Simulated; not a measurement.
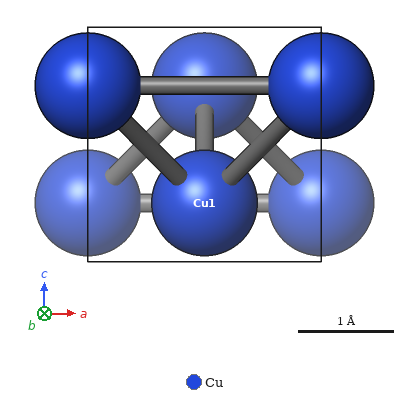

*The structure as given in the input (ball-and-stick view of the cell 2 times as large as that of the calculation, set on its symmetry axes, along the b axis; atoms are numbered from 1 in the order of the input).*

Near neighbours in the crystal (not all of them lie inside the picture): Cu has 10 Cu at 2.45 to 2.53 Å.

# Single-point calculation of Cu

- system: Cu (Cmcm, 2 atoms in the cell)
- method: DFT, PBEsol, plane waves, PAW, no spin polarisation

The structure derives from a Materials Project entry. Some settings of this run were made unusual or wrong on purpose. Figures and captions count atoms from 1; the log counts them from 0 in places.

**Input**
```yaml
crystal:
  lattice:
    - [1.2269455212, -3.9598457492, 0.0]
    - [1.2269455212, 3.9598457492, 0.0]
    - [0.0, 0.0, 2.4677050569]
  atoms:
    - { symbol: Cu, position: [0.1338530444, 0.8661469556, 0.25] }
    - { symbol: Cu, position: [0.8661469556, 0.1338530444, 0.75] }
basis:
  ecutwfc: 420
kpoints:
  mp_grid: { grid: [26, 26, 24] }
hamiltonian:
  xc: pbesol
scf:
  occupations: { method: fermi_dirac, width: 1.0 }
  max_iter: 60
output:
  forces: true
  eigenvalues: true
  stress: true
```

Run as:
```bash
dft run input.yaml --threads 1 --pin off --max-ram 2560MiB --backend cpu --events-out ev --progress --plain --runs-dir out
```

**Output**
```
band count auto-derived: 29 (N_el = 38.0; filled up to band 19; 23 by the electrons, moments and atoms)
Engine: dft, x86_64-unknown-linux-gnu
Pseudopotentials: kind: paw
Pseudopotential: Cu, paw, valence charge 19, recommended cutoff 420 eV (normal), Cu.paw
Functional definition: PBEsol
  exchange = pbesol_x
  correlation = pbesol_c
Crystal: 2 atoms, lattice volume = 23.979 Å³
Basis set: ecut = 420 eV, 449 PW (Γ), exchange–correlation on 60×60×36 points (8 copies of the dense FFT grid, shifted against one another)
Bands: 29, of which v1, the nominal top of the filled ones, is band 19 counted from 1 (18 counted from 0)
Symmetry: 8 space group operations
Space group: Cmcm (ITA 63), of the structure as read, at distance tolerance 2.9e-5 Å
k-points: 2379 of 16224
Non-local potential: Cu, projectors of the file, l = 0: 3, l = 1: 2, l = 2: 3, l = 3: 1
PAW form: soft (Blöchl's): semilocal exchange-correlation on the pseudo side does not see the compensation charge
PAW frozen core: Cu, regenerated for the run's functional, and the local potential with it (the file was generated under x = pbe(κ = 0.804, μ = 0.2195149727645171), c = pbe(β = 0.06672455060314922))
PAW one-centre angular grid: Cu, 590 points (default); XC on 64 Gauss nodes
Initial density: superposition of atomic densities (neutral atoms: chi_scale 0, normalization atom), corrected by the library's trained network
Initial wavefunctions: pseudopotential atomic-orbital guess
Functional: x = pbesol(κ = 0.804, μ = 0.12345679012345678), c = pbesol(β = 0.046)
SCF iter   1: F=—  HF=-13178.993061 eV  |F-HF|=—  |Δ(HF+E_count)|=         —  Δρ=7.11e-2  dr2=7.05e-1  ethr=1.77e-3  ⟨swp⟩=4.6  Hψ=252994  notcnv=0
preconditioner: auto → none  [metal: Δε(μ)=0.001 eV  Ē_g=18.363 eV  σ=1.000 eV  W_gap=0.00  n_scr=8 (ndim 8)  ℏωp=35.6 eV  f_vac=0.000  D(μ)=1.06/eV (n_scr^D=8)  sad-step TF]
SCF iter   2: F=—  HF=-13178.892652 eV  |F-HF|=—  |Δ(HF+E_count)|=   1.00e-1  Δρ=3.26e-2  dr2=1.66e-1  ethr=1.77e-3  ⟨swp⟩=1.0  Hψ=88023  notcnv=0
SCF iter   3: F=—  HF=-13178.861302 eV  |F-HF|=—  |Δ(HF+E_count)|=   3.14e-2  Δρ=6.57e-3  dr2=6.69e-3  ethr=4.38e-4  ⟨swp⟩=1.0  Hψ=68991  notcnv=0
SCF iter   4: F=—  HF=-13178.859938 eV  |F-HF|=—  |Δ(HF+E_count)|=   1.36e-3  Δρ=5.50e-4  dr2=1.56e-4  ethr=1.76e-5  ⟨swp⟩=1.4  Hψ=83554  notcnv=0
SCF iter   5: F=—  HF=-13178.859947 eV  |F-HF|=—  |Δ(HF+E_count)|=   8.85e-6  Δρ=2.66e-4  dr2=2.32e-5  ethr=4.11e-7  ⟨swp⟩=2.1  Hψ=94903  notcnv=0
SCF iter   6: F=—  HF=-13178.859953 eV  |F-HF|=—  |Δ(HF+E_count)|=   6.10e-6  Δρ=2.12e-5  dr2=1.07e-7  ethr=6.11e-8  ⟨swp⟩=2.0  Hψ=92803  notcnv=0
SCF iter   7: F=-13178.859953 eV  HF=-13178.859953 eV  |F-HF|=7.26e-10  |Δ(HF+E_count)|=   2.15e-8  Δρ=3.68e-6  dr2=1.96e-9  ethr=2.63e-10  ⟨swp⟩=5.1  Hψ=295312  notcnv=0
SCF 1 converged in 7 iterations: F = -13178.859953 eV  dr2 = 1.96e-9
  greatest PAW one-centre occupation: 1.000 electrons in one spin orbital (limit 2), on the Cu atom at site 1 (counted from 0), in its partial waves of l = 0
SCF converged after 7 iterations
Free energy (F): -13178.859953 eV
Harris-Foulkes:  -13178.859953 eV  (|F-HF|=7.26e-10)
Internal energy: -13175.101529 eV  (E = F + TS)
E sigma→0 (E₀):  -13176.980741 eV
Entropy (-TS):   -3.758424 eV (-1879.212 meV/atom)
Fermi energy:    16.994145 eV
--- Per-component energies (eV) ---
  E_band       = -747.974389
  E_kinetic    = 598.800961
  E_local      = -8234.147799  (includes V_loc(G=0)·N_el)
  E_nonlocal   = 773.163152
  E_hartree    = 3612.670322
  E_xc         = -178.725344
  E_vxc        = -231.669021  (∫ρ·V_xc dr)
  E_paw        = -3242.345309  (= ΣΔE_a)
  E_vpaw       = -879.466460  (= ΣTr[D̂ρ^β])
  E_aug_tail   = 0.000513  (compensation charges beyond the density's cutoff)
  E_ewald      = -6504.930430
  E_core_change = 0.412404  (= ΣΔE_core)
  E_smearing   = -3.758424  (= −TS)
  E_closure    = 0.000000  (closes the sum)
  Σ components = -13178.859953   (vs F -13178.859953, Δ=0.00e0)
--- Forces (eV/Å), atoms counted from 1 ---
  atom   1  Cu     0.00000000    -0.01723255     0.00000000
  atom   2  Cu     0.00000000     0.01723255     0.00000000
  max |Σ_I F_I| component: 0.00e0 eV/Å
--- Stress (GPa, compression-positive) ---
        8.784433       0.000000       0.000000
        0.000000       9.811776       0.000000
        0.000000       0.000000       9.988265
  P = ⅓ Tr σ = 9.5282 GPa (95.282 kbar)
--- Band table (eV; the first three rows and the last of 2379) ---
  k-point 0: bands = ["-96.4938", "-96.4753", "-54.0561", "-53.9705", "-53.9462", "-53.9327", "-53.9324", "-53.9304", "6.9027", "11.0182", "11.7301", "12.1956", "12.8933", "13.1548", "13.5292", "13.8431", "14.0375", "14.1789", "14.4611", "16.1761", "20.9583", "31.0350", "34.1451", "35.0665", "35.7023", "37.4479", "38.5518", "39.9752", "41.2427"]
  k-point 1: bands = ["-96.4936", "-96.4752", "-54.0555", "-53.9718", "-53.9461", "-53.9343", "-53.9323", "-53.9308", "6.9483", "11.0449", "11.7356", "12.2018", "12.8830", "13.1647", "13.5252", "13.8221", "14.0488", "14.1742", "14.3498", "16.3360", "20.9739", "30.4257", "34.2008", "35.1182", "36.1961", "37.4484", "38.6232", "39.4788", "40.5801"]
  k-point 2: bands = ["-96.4930", "-96.4751", "-54.0535", "-53.9756", "-53.9456", "-53.9390", "-53.9321", "-53.9320", "7.0846", "11.1233", "11.7518", "12.2188", "12.8534", "13.1936", "13.5128", "13.7695", "14.0733", "14.1004", "14.1615", "16.7333", "21.0219", "29.1060", "34.3672", "35.2731", "36.9794", "37.4066", "37.9130", "39.2904", "39.6879"]
  k-point 2378: bands = ["-96.4770", "-96.4770", "-54.0626", "-54.0626", "-53.9590", "-53.9590", "-53.9327", "-53.9327", "10.9521", "10.9521", "12.3306", "12.3306", "13.3922", "13.3922", "13.8799", "13.8799", "14.3636", "14.3636", "15.2536", "15.2536", "19.8101", "19.8101", "34.2437", "34.2437", "38.3299", "38.3299", "38.9931", "38.9931", "40.3646"]
```

**Outcome**

- outcome: converged
- space group (tolerance 0.01 Å): Cmcm (63)
- electrons treated: 38
- free energy: −13178.8600 eV
- Fermi energy: 16.994 eV
- gap on the k-point mesh: none (metallic)
- pressure: 9.53 GPa
- largest force (length of the vector): 0.017 eV/Å
- hardware: 1 thread of Intel Xeon (Granite Rapids), 192 GiB of memory available, shared host
- wall time: 41 s
- peak memory: 1.5 GiB

**Diagnosis**

The input was spoiled on purpose: a smearing of electronvolts (`scf.occupations`). So wide a smearing fills empty bands and washes out gaps and moments. The program still converged, but the numbers can't be taken as results for the intended system.
